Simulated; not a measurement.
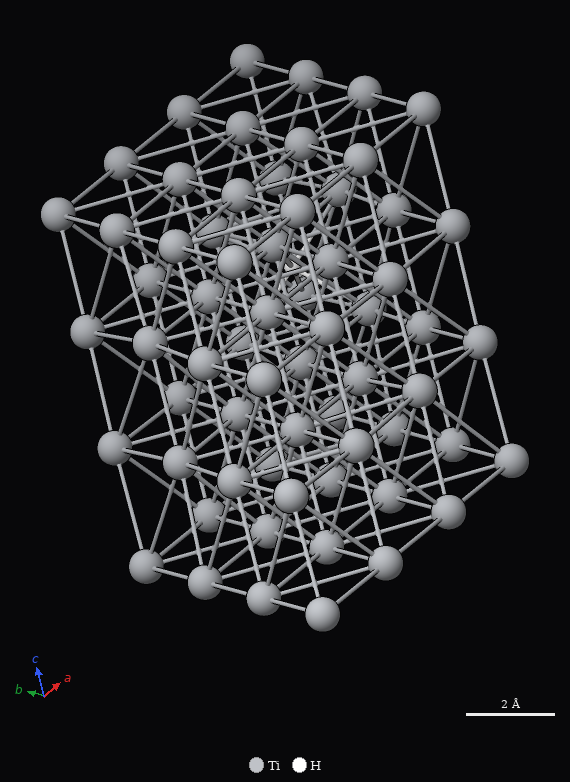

Figure 1. The starting structure (ball-and-stick view of the cell of the calculation, seen slightly off an axis). An atom can appear more than once, as a periodic image. Near neighbours in the periodic cell (some may lie outside the picture): Ti has 12 Ti at 2.78 to 3.02 Å; Ti has 1 H at 1.95 to 2.08 Å and 12 Ti at 2.76 to 3.03 Å; H has 6 Ti at 1.95 to 2.08 Å.

## Run report: Ti₂₇H, geometry relaxation (part 1 of 2)

Ti₂₇H (defect cell, 28 atoms in the cell), computed with DFT PBE, scalar-relativistic, plane waves, PAW, no spin polarisation.

The structure derives from an entry of the Crystallography Open Database. It belongs to a series of runs on one base structure; here: H interstitial, charge +0, atoms relaxed at the host's cell.

**Input**
```yaml
crystal:
  lattice:
    - [-6.1680525686, 6.1680525686, 0.0]
    - [-6.1680525686, 0.0, 6.1680525686]
    - [0.0, 6.1680525686, 6.1680525686]
  atoms:
    - { symbol: Ti, position: [0.0, 0.0, 0.0] }
    - { symbol: Ti, position: [0.3333333333, 0.0, 0.0] }
    - { symbol: Ti, position: [0.0, 0.3333333333, 0.0] }
    - { symbol: Ti, position: [-0.0080000233, -5.57639e-05, 0.3399879994] }
    - { symbol: Ti, position: [0.6666666667, 0.0, 0.0] }
    - { symbol: Ti, position: [0.3333333333, 0.3333333333, 0.0] }
    - { symbol: Ti, position: [0.3333333333, 0.0, 0.3333333333] }
    - { symbol: Ti, position: [0.0, 0.6666666667, 0.0] }
    - { symbol: Ti, position: [0.0, 0.3333333333, 0.3333333333] }
    - { symbol: Ti, position: [0.0, 0.0, 0.6666666667] }
    - { symbol: Ti, position: [0.6666666667, 0.3333333333, 0.0] }
    - { symbol: Ti, position: [0.6705100538, -0.0016752081, 0.3428021369] }
    - { symbol: Ti, position: [0.3333333333, 0.6666666667, 0.0] }
    - { symbol: Ti, position: [0.3333333333, 0.3333333333, 0.3333333333] }
    - { symbol: Ti, position: [0.3333333333, 0.0, 0.6666666667] }
    - { symbol: Ti, position: [0.0160472605, 0.657528552, 0.3351635931] }
    - { symbol: Ti, position: [0.0, 0.3333333333, 0.6666666667] }
    - { symbol: Ti, position: [0.6666666667, 0.6666666667, 0.0] }
    - { symbol: Ti, position: [0.6666666667, 0.3333333333, 0.3333333333] }
    - { symbol: Ti, position: [0.6639538655, -0.0021904419, 0.6628118435] }
    - { symbol: Ti, position: [0.3333333333, 0.6666666667, 0.3333333333] }
    - { symbol: Ti, position: [0.3333333333, 0.3333333333, 0.6666666667] }
    - { symbol: Ti, position: [0.0084154833, 0.6489241544, 0.6784262123] }
    - { symbol: Ti, position: [0.6666666667, 0.6666666667, 0.3333333333] }
    - { symbol: Ti, position: [0.6666666667, 0.3333333333, 0.6666666667] }
    - { symbol: Ti, position: [0.3333333333, 0.6666666667, 0.6666666667] }
    - { symbol: Ti, position: [0.6750704901, 0.6694846512, 0.66303508] }
    - { symbol: H, position: [0.8421672285, 0.8187935447, 0.5071086539] }
basis:
  ecutwfc: 420
  xc_grid: 2
kpoints:
  mp_grid: { grid: [4, 4, 4], shift: [0.0, 0.0, 0.0] }
hamiltonian:
  xc: pbe
scf:
  occupations: { method: gaussian, width: 0.1 }
output:
  forces: true
  stress: false
  eigenvalues: true
relax:
  adjacent_minimum: "off"
  f_tol: 0.025
  max_steps: 45
```

Machine: 4 threads of AMD EPYC (Zen 5), 32 GiB of memory available, shared host.

Run as:
```bash
dft run input.yaml --threads 4 --pin off --max-ram 10240MiB --backend cpu --events-out ev --progress --plain --runs-dir out
```

**What the program printed**
```
Engine: dft, x86_64-unknown-linux-gnu
Pseudopotentials: kind: paw
Pseudopotential: Ti, paw, valence charge 12, recommended cutoff 420 eV (normal), Ti.paw
Pseudopotential: H, paw, valence charge 1, recommended cutoff 420 eV (normal), H.paw
Functional definition: PBE
  parameter kappa = 0.804
  parameter beta = 0.06672455060314922
  exchange = pbe_x(kappa = kappa, mu = beta*pi^2/3)
  correlation = pbe_c(beta = beta)
Crystal: 28 atoms, lattice volume = 469.326 Å³
Basis set: ecut = 420 eV, 9257 PW (Γ), exchange–correlation on 120×120×120 points (8 copies of the dense FFT grid, shifted against one another)
Bands: 195, of which v1, the nominal top of the filled ones, is band 163 counted from 1 (162 counted from 0)
Symmetry: 1 space group operations
Space group: P1 (ITA 1), of the structure as read, at distance tolerance 7.8e-5 Å
k-points: 36 of 64 (time reversal used)
Non-local potential: Ti, projectors of the file, l = 0: 3, l = 1: 2, l = 2: 3, l = 3: 1
Non-local potential: H, projectors of the file, l = 0: 2, l = 1: 1
PAW form: soft (Blöchl's): semilocal exchange-correlation on the pseudo side does not see the compensation charge
PAW one-centre angular grid: Ti, 590 points (default); XC on 64 Gauss nodes
PAW one-centre angular grid: H, 110 points (default); XC on 64 Gauss nodes
Initial density: superposition of atomic densities (neutral atoms: chi_scale 0, normalization atom), corrected by the library's trained network
Initial wavefunctions: pseudopotential atomic-orbital guess
Functional: x = pbe(κ = 0.804, μ = 0.2195149727645171), c = pbe(β = 0.06672455060314922)
SCF iter   1: F=—  HF=-67505.871115 eV  |F-HF|=—  |Δ(HF+E_count)|=         —  Δρ=4.18e-3  dr2=2.35e-1  ethr=1.77e-3  ⟨swp⟩=6.9  Hψ=27837  notcnv=0
preconditioner: auto → Kerker (q_TF=auto, 2.566 Å⁻¹)  [metal: Δε(μ)=0.001 eV  Ē_g=2.362 eV  σ=0.100 eV  W_gap=0.01  n_scr=136 (ndim 8)  ℏωp=17.9 eV  f_vac=0.000  D(μ)=54.18/eV (n_scr^D=748)]
SCF iter   2: F=—  HF=-67505.864243 eV  |F-HF|=—  |Δ(HF+E_count)|=   6.87e-3  Δρ=1.95e-3  dr2=3.85e-2  ethr=7.23e-5  ⟨swp⟩=2.3  Hψ=9637  notcnv=0  defer=19
SCF iter   3: F=—  HF=-67505.864050 eV  |F-HF|=—  |Δ(HF+E_count)|=   1.93e-4  Δρ=4.74e-4  dr2=1.15e-3  ethr=1.18e-5  ⟨swp⟩=2.0  Hψ=8600  notcnv=0  defer=19
SCF iter   4: F=—  HF=-67505.864679 eV  |F-HF|=—  |Δ(HF+E_count)|=   6.29e-4  Δρ=1.02e-4  dr2=5.49e-5  ethr=3.53e-7  ⟨swp⟩=2.6  Hψ=8893  notcnv=0  defer=21
iter 5 did not close the SCF: its close was put off for the readings that it lacked (scf_convergence_deferred on its scf_iter line)
SCF iter   5: F=-67505.864672 eV  HF=-67505.864674 eV  |F-HF|=1.77e-6  |Δ(HF+E_count)|=   5.31e-6  Δρ=3.34e-5  dr2=4.67e-6  ethr=1.69e-8  ⟨swp⟩=3.4  Hψ=13749  notcnv=0  defer=21
SCF iter   6: F=-67505.864673 eV  HF=-67505.864673 eV  |F-HF|=9.44e-8  |Δ(HF+E_count)|=   2.75e-7  Δρ=7.22e-6  dr2=2.22e-7  ethr=1.44e-9  ⟨swp⟩=9.2  Hψ=22361  notcnv=0
SCF 1 converged in 6 iterations: F = -67505.864673 eV  dr2 = 2.22e-7
  greatest PAW one-centre occupation: 0.999 electrons in one spin orbital (limit 2), on the Ti atom at site 5 (counted from 0), in its partial waves of l = 0
relax step   1: F+E_penalty+E_count = -67505.86467325 eV  Δ(F+E_penalty+E_count) = +0.000e0 eV  max|allowed force component| = 6.842e-1 eV/Å  Δτ_max = 0.0000 Å  (6 SCF iters, dr2 threshold 1.56e-5 eV, accepted)
Initial density: handed on by an earlier stage of this run
Initial wavefunctions: those handed on with the density
iter 1 solved again at ethr=1.58e-3 eV; its pass at ethr=3.10e-3 eV (dr2=5.13e0 eV) is discarded
SCF iter   1: F=—  HF=-67506.345186 eV  |F-HF|=—  |Δ(HF+E_count)|=         —  Δρ=1.53e-2  dr2=4.95e0  ethr=1.58e-3  ⟨swp⟩=1.0  Hψ=22594  notcnv=0  defer=105
preconditioner: auto → Kerker (q_TF=auto, 2.566 Å⁻¹)  [metal: Δε(μ)=0.001 eV  Ē_g=2.352 eV  σ=0.100 eV  W_gap=0.00  n_scr=136 (ndim 8)  ℏωp=17.9 eV  f_vac=0.000  D(μ)=54.81/eV (n_scr^D=748)]
SCF iter   2: F=—  HF=-67506.098086 eV  |F-HF|=—  |Δ(HF+E_count)|=   2.47e-1  Δρ=6.10e-3  dr2=7.86e-1  ethr=1.52e-3  ⟨swp⟩=1.4  Hψ=6717  notcnv=0  defer=110
SCF iter   3: F=—  HF=-67506.030425 eV  |F-HF|=—  |Δ(HF+E_count)|=   6.77e-2  Δρ=1.49e-3  dr2=2.10e-2  ethr=2.42e-4  ⟨swp⟩=1.5  Hψ=8087  notcnv=0  defer=398
SCF iter   4: F=—  HF=-67506.029038 eV  |F-HF|=—  |Δ(HF+E_count)|=   1.39e-3  Δρ=2.81e-4  dr2=5.57e-4  ethr=6.46e-6  ⟨swp⟩=2.1  Hψ=8765  notcnv=0  defer=398
SCF iter   5: F=—  HF=-67506.029068 eV  |F-HF|=—  |Δ(HF+E_count)|=   3.06e-5  Δρ=9.73e-5  dr2=6.44e-5  ethr=1.71e-7  ⟨swp⟩=2.5  Hψ=9316  notcnv=0  defer=398
SCF iter   6: F=-67506.029058 eV  HF=-67506.029062 eV  |F-HF|=4.17e-6  |Δ(HF+E_count)|=   6.66e-6  Δρ=2.97e-5  dr2=6.30e-6  ethr=9.00e-9  ⟨swp⟩=12.5  Hψ=28926  notcnv=0
SCF 2 converged in 6 iterations: F = -67506.029058 eV  dr2 = 6.30e-6
  greatest PAW one-centre occupation: 0.999 electrons in one spin orbital (limit 2), on the Ti atom at site 0 (counted from 0), in its partial waves of l = 0
relax step   2: F+E_penalty+E_count = -67506.02905762 eV  Δ(F+E_penalty+E_count) = -1.644e-1 eV  max|allowed force component| = 1.307e-1 eV/Å  Δτ_max = 0.1334 Å  (6 SCF iters, dr2 threshold 2.93e-5 eV, accepted)
SCF iter   1: F=—  HF=-67506.061275 eV  |F-HF|=—  |Δ(HF+E_count)|=         —  Δρ=3.28e-3  dr2=1.72e-1  ethr=1.60e-3  ⟨swp⟩=2.3  Hψ=10148  notcnv=0  defer=384
preconditioner: auto → Kerker (q_TF=auto, 2.566 Å⁻¹)  [metal: Δε(μ)=0.011 eV  Ē_g=2.357 eV  σ=0.100 eV  W_gap=0.06  n_scr=136 (ndim 8)  ℏωp=17.9 eV  f_vac=0.000  D(μ)=55.74/eV (n_scr^D=748)]
SCF iter   2: F=—  HF=-67506.052951 eV  |F-HF|=—  |Δ(HF+E_count)|=   8.32e-3  Δρ=1.53e-3  dr2=3.52e-2  ethr=5.29e-5  ⟨swp⟩=1.5  Hψ=8158  notcnv=0  defer=355
SCF iter   3: F=—  HF=-67506.049171 eV  |F-HF|=—  |Δ(HF+E_count)|=   3.78e-3  Δρ=2.85e-4  dr2=5.65e-4  ethr=1.08e-5  ⟨swp⟩=2.0  Hψ=8024  notcnv=0  defer=355
SCF iter   4: F=—  HF=-67506.049681 eV  |F-HF|=—  |Δ(HF+E_count)|=   5.11e-4  Δρ=6.31e-5  dr2=2.22e-5  ethr=1.74e-7  ⟨swp⟩=2.2  Hψ=8795  notcnv=0  defer=355
SCF iter   5: F=—  HF=-67506.049681 eV  |F-HF|=—  |Δ(HF+E_count)|=   6.31e-7  Δρ=2.03e-5  dr2=2.18e-6  ethr=6.83e-9  ⟨swp⟩=2.6  Hψ=9788  notcnv=0  defer=355
SCF iter   6: F=-67506.049680 eV  HF=-67506.049680 eV  |F-HF|=5.95e-8  |Δ(HF+E_count)|=   1.29e-7  Δρ=4.65e-6  dr2=1.19e-7  ethr=3.28e-10  ⟨swp⟩=11.8  Hψ=26960  notcnv=0
SCF 3 converged in 6 iterations: F = -67506.049680 eV  dr2 = 1.19e-7
relax step   3: F+E_penalty+E_count = -67506.04968040 eV  Δ(F+E_penalty+E_count) = -2.062e-2 eV  max|allowed force component| = 8.403e-3 eV/Å  Δτ_max = 0.0320 Å  (6 SCF iters, dr2 threshold 1.07e-6 eV, accepted)
iter 1 solved again at ethr=3.66e-11 eV; its pass at ethr=3.10e-3 eV (dr2=1.19e-7 eV) is discarded
SCF iter   1: F=—  HF=-67506.049609 eV  |F-HF|=—  |Δ(HF+E_count)|=         —  Δρ=4.65e-6  dr2=1.19e-7  ethr=3.66e-11  ⟨swp⟩=1.1  Hψ=16490  notcnv=0
preconditioner: auto → Kerker (q_TF=auto, 2.566 Å⁻¹)  [metal: Δε(μ)=0.012 eV  Ē_g=2.356 eV  σ=0.100 eV  W_gap=0.07  n_scr=136 (ndim 8)  ℏωp=17.9 eV  f_vac=0.000  D(μ)=55.91/eV (n_scr^D=820)]
iter 2 did not close the SCF: its close was put off for the readings that it lacked (scf_convergence_deferred on its scf_iter line)
SCF iter   2: F=-67506.049680 eV  HF=-67506.049680 eV  |F-HF|=1.56e-8  |Δ(HF+E_count)|=   7.10e-5  Δρ=2.81e-6  dr2=4.55e-8  ethr=3.65e-11  ⟨swp⟩=2.2  Hψ=8588  notcnv=0
iter 3 did not close the SCF: its close was put off for the readings that it lacked (scf_convergence_deferred on its scf_iter line)
SCF iter   3: F=-67506.049680 eV  HF=-67506.049680 eV  |F-HF|=1.37e-9  |Δ(HF+E_count)|=   7.54e-9  Δρ=7.56e-7  dr2=3.56e-9  ethr=1.40e-11  ⟨swp⟩=2.2  Hψ=8257  notcnv=0
iter 4 did not close the SCF: its close was put off for the readings that it lacked (scf_convergence_deferred on its scf_iter line)
SCF iter   4: F=-67506.049680 eV  HF=-67506.049680 eV  |F-HF|=1.31e-10  |Δ(HF+E_count)|=  7.13e-10  Δρ=1.11e-7  dr2=1.71e-10  ethr=1.09e-12  ⟨swp⟩=2.0  Hψ=8633  notcnv=0
iter 5 did not close the SCF: its close was put off for the readings that it lacked (scf_convergence_deferred on its scf_iter line)
SCF iter   5: F=-67506.049680 eV  HF=-67506.049680 eV  |F-HF|=1.46e-11  |Δ(HF+E_count)|=    0.00e0  Δρ=2.79e-8  dr2=5.41e-12  ethr=1.00e-12  ⟨swp⟩=1.0  Hψ=6669  notcnv=0
SCF iter   6: F=-67506.049680 eV  HF=-67506.049680 eV  |F-HF|=0.00e0  |Δ(HF+E_count)|=    0.00e0  Δρ=8.02e-9  dr2=3.95e-13  ethr=1.00e-12  ⟨swp⟩=1.0  Hψ=13833  notcnv=0
SCF 4 converged in 6 iterations: F = -67506.049680 eV  dr2 = 3.95e-13
relax step   4: F+E_penalty+E_count = -67506.04968044 eV  Δ(F+E_penalty+E_count) = -3.616e-8 eV  max|allowed force component| = 8.394e-3 eV/Å  Δτ_max = 0.0000 Å  (6 SCF iters, accepted)
```

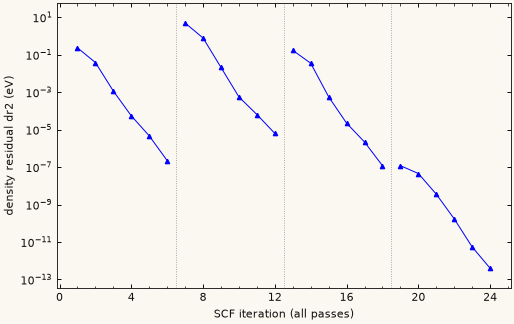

Figure 2. Convergence of the self-consistent field: density residual dr2 against the SCF iteration. The dotted lines part the SCF passes of the relaxation: geometry steps, rejected trials and re-solves on a re-selected basis. The passes take 6, 6, 6 and 6 iterations.

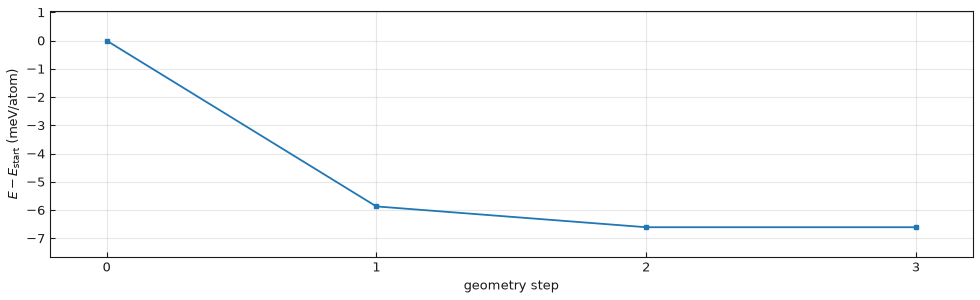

Figure 3. Progress of the relaxation, step by step (the first geometry is step 0 here and step 1 in the log).

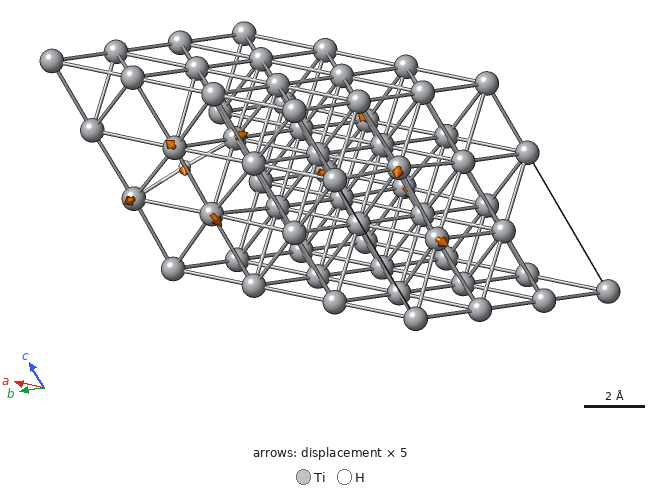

Figure 4. The starting structure with the displacements as orange arrows, magnified 5 times (ball-and-stick view of the cell of the calculation, seen at an oblique angle). After 3 geometry steps the energy has fallen by 6.6 meV per atom. Largest force component: 0.68 eV/Å at the start, 0.0084 eV/Å at the end. Ti12 moves most: 0.11 Å. Largest moves by element: Ti 0.11 Å, H 0.10 Å. The cell stays as it was. Among the contacts that change: Ti12–Ti20 2.761 → 2.952 Å, Ti4–Ti12 2.799 → 2.952 Å, Ti20–Ti27 2.816 → 2.951 Å, Ti27–H28 1.953 → 2.085 Å. Among the angles that change: Ti12–H28–Ti20 83.6° → 90.0°, Ti4–H28–Ti27 173.8° → 180.0°, Ti4–H28–Ti12 85.6° → 90.0°. (Atoms are counted from 1 in the order of the input.)

```
SCF converged after 6 iterations
Free energy (F): -67506.049680 eV
Harris-Foulkes:  -67506.049680 eV  (|F-HF|=0.00e0)
Internal energy: -67505.770146 eV  (E = F + TS)
E sigma→0 (E₀):  -67505.909913 eV
Entropy (-TS):   -0.279534 eV (-9.983 meV/atom)
Fermi energy:    13.299106 eV
--- Per-component energies (eV) ---
  E_band       = -4229.917692
  E_kinetic    = 7373.945922
  E_local      = -21914.718492  (includes V_loc(G=0)·N_el)
  E_nonlocal   = 221.034582
  E_hartree    = 9005.651763
  E_xc         = -2641.464665
  E_vxc        = -3305.177036  (∫ρ·V_xc dr)
  E_paw        = -28286.492886  (= ΣΔE_a)
  E_vpaw       = -4616.307786  (= ΣTr[D̂ρ^β])
  E_aug_tail   = 0.001600  (compensation charges beyond the density's cutoff)
  E_ewald      = -31263.727971
  E_smearing   = -0.279534  (= −TS)
  E_closure    = 0.000000  (closes the sum)
  Σ components = -67506.049680   (vs F -67506.049680, Δ=0.00e0)
--- Forces (eV/Å), atoms counted from 1 ---
  atom   1  Ti    -0.00305337     0.00011369     0.00053419
  atom   2  Ti    -0.00216560    -0.00003688    -0.00183630
  atom   3  Ti    -0.00223128    -0.00026590     0.00261883
  atom   4  Ti     0.00514739    -0.00164307    -0.00127291
  atom   5  Ti     0.00060874     0.00215901    -0.00132831
  atom   6  Ti     0.00045201     0.00220219     0.00021476
  atom   7  Ti    -0.00053203    -0.00005118     0.00045387
  atom   8  Ti     0.00085969    -0.00222817     0.00006447
  atom   9  Ti    -0.00267883    -0.00175731     0.00112537
  atom  10  Ti    -0.00279734    -0.00005853    -0.00000278
  atom  11  Ti     0.00185819     0.00055523    -0.00142267
  atom  12  Ti    -0.00109021     0.00822677     0.00015229
  atom  13  Ti     0.00372893    -0.00229282     0.00067807
  atom  14  Ti     0.00038020     0.00021071     0.00070528
  atom  15  Ti    -0.00036642     0.00256742    -0.00230041
  atom  16  Ti     0.00230139    -0.00037963     0.00839395
  atom  17  Ti    -0.00213889    -0.00306120     0.00336362
  atom  18  Ti     0.00091520    -0.00072868    -0.00364458
  atom  19  Ti    -0.00007707     0.00289248    -0.00079220
  atom  20  Ti    -0.00203159     0.00139365    -0.00637877
  atom  21  Ti     0.00152026    -0.00088297    -0.00030435
  atom  22  Ti     0.00056249     0.00047551     0.00050867
  atom  23  Ti    -0.00086268    -0.00829654     0.00072434
  atom  24  Ti     0.00238117     0.00053154    -0.00068130
  atom  25  Ti     0.00112983    -0.00158235     0.00062233
  atom  26  Ti     0.00254177    -0.00028925     0.00004440
  atom  27  Ti    -0.00352181     0.00092512     0.00137225
  atom  28  H     -0.00084007     0.00130146    -0.00161214
  max |Σ_I F_I| component: 2.68e-7 eV/Å
--- Band table (eV; the first three rows and the last of 36) ---
  k-point 0: bands = ["-43.3726", "-43.2887", "-43.2887", "-43.2885", "-43.2861", "-43.2796", "-43.2721", "-43.2721", "-43.2720", "-43.2594", "-43.2591", "-43.2571", "-43.2444", "-43.2444", "-43.2444", "-43.2228", "-43.2227", "-43.2226", "-43.2202", "-43.2201", "-43.2189", "-43.2139", "-43.2138", "-43.2137", "-43.2085", "-43.2084", "-43.2082", "-19.7852", "-19.7607", "-19.7606", "-19.7606", "-19.7540", "-19.7494", "-19.7493", "-19.7493", "-19.7337", "-19.7334", "-19.7275", "-19.7274", "-19.7273",
      "-19.7186", "-19.7042", "-19.7041", "-19.7039", "-19.7038", "-19.6972", "-19.6972", "-19.6970", "-19.6950", "-19.6945", "-19.6944", "-19.6943", "-19.6941", "-19.6940", "-19.6934", "-19.6929", "-19.6923", "-19.6909", "-19.6907", "-19.6906", "-19.6872", "-19.6864", "-19.6802", "-19.6796", "-19.6794", "-19.4381", "-19.4380", "-19.4380", "-19.4257", "-19.4256", "-19.4255", "-19.4199", "-19.4198", "-19.4198", "-19.4178", "-19.4173", "-19.4166", "-19.4164", "-19.4163", "-19.3997",
      "-19.3994", "-19.3993", "-19.3979", "-19.3977", "-19.3975", "-19.3974", "-19.3973", "-19.3972", "-19.3865", "-19.3185", "-19.3184", "-19.3166", "-19.3164", "-19.3163", "-19.3104", "-19.3104", "-19.3103", "-19.3102", "-19.3102", "-19.3085", "-19.3083", "-19.3083", "-19.3019", "-19.3018", "-19.3017", "-19.2455", "-19.2455", "-19.2454", "6.2260", "7.7299", "9.9181", "9.9182", "9.9183", "9.9630", "9.9643", "9.9644", "9.9644", "10.1678", "10.4611", "10.4612",
      "10.4612", "10.4720", "10.4721", "11.2842", "12.0737", "12.0748", "12.0752", "12.0878", "12.0903", "12.0907", "12.1020", "12.1022", "12.1082", "12.1084", "12.1085", "12.1102", "12.1104", "12.1141", "12.1145", "12.1148", "12.1239", "12.1246", "12.1251", "12.1306", "12.1312", "12.1327", "12.1387", "12.1447", "12.1447", "12.1449", "12.1488", "12.1514", "12.1525", "13.0914", "13.2420", "13.2422", "13.2424", "13.3024", "13.3029", "13.3034",
      "13.3232", "13.3772", "13.3784", "13.3786", "13.4323", "13.4325", "13.4333", "13.4347", "13.4359", "13.4395", "13.4427", "13.4438", "13.4457", "14.1676", "14.1679", "14.1679", "14.2125", "14.2132", "14.2138", "14.2506", "14.2507", "14.2664", "14.2669", "14.2670", "14.2703", "14.2707", "14.2707", "14.2815", "14.2818", "14.2822", "14.2875", "14.2876", "14.4328", "14.4348", "14.4361"]
```

Timing: the PBE relaxation behind this (28 atoms in its input) needed 1.9 min of wall time on 4 threads of AMD EPYC 9R45 (Zen 5). The machine was shared, so the time is rough. The program was a development build.
